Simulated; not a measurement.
# The crystal structure of Ta₂Sn₂O₇

Ta₂Sn₂O₇ (space group Fd3̄m, No. 227), with a = 10.598 Å. This is the relaxed structure, by PBEsol.

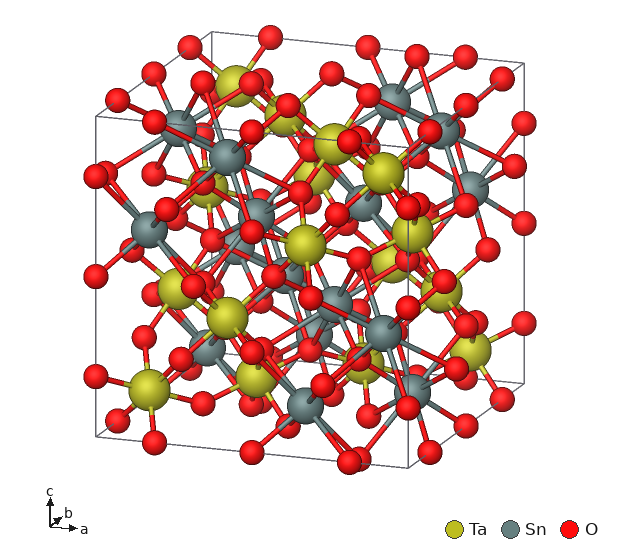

The frame is the conventional cell. Atoms beyond the cell are drawn where they complete the neighbours of those inside.

**How many O atoms surround each Ta, and how are they arranged?** Six O, at the corners of a regular octahedron, 1.99 Å away.

**How many O atoms surround each Sn, and how far away?** Eight O, two at 2.29 Å and six at 2.73 Å.

The run (cell relaxation, PBEsol, Ta2Sn2O7, 22 atoms, k-mesh 5×5×5, cutoff 420 eV) took 24 s on 4 threads of Intel Xeon Platinum 8559C (Emerald Rapids), shared host.
